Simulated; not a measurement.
# Soft modes of TlCl

TlCl (space group Fm3̄m, No. 225), a = 6.197 Å. Frequencies computed with LDA from force constants that density-functional perturbation theory gave on 4 × 4 × 4 wavevectors, at the computed lattice constants.

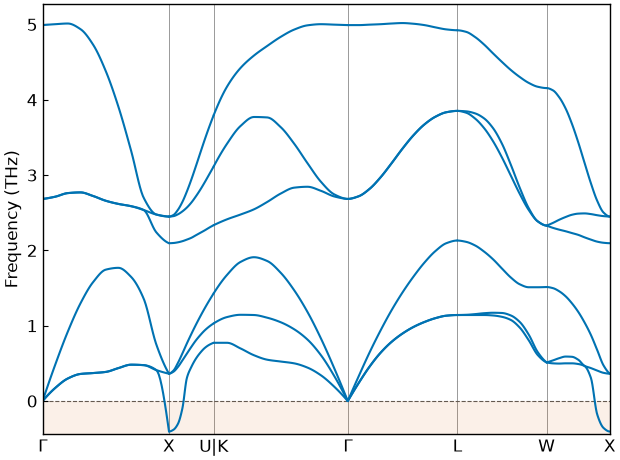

Imaginary frequencies are drawn below zero, as usual. One branch dips below zero; the softest mode has 0.40i THz, at X. A static lattice of this kind isn't a minimum of the energy with LDA: displacing the atoms along the softest mode lowers it. So small an imaginary frequency can change sign with the volume or the settings. Vibrations at finite temperature, which this calculation leaves out, can still hold such a structure together.

TlCl normally takes another structure (Pm3̄m).

The run (DFPT phonons, LDA, TlCl, 2 atoms, k-mesh 8×8×8, cutoff 420 eV, q-mesh 4×4×4) took 63 s on 4 threads of Intel Xeon Platinum 8488C (Sapphire Rapids), shared host.
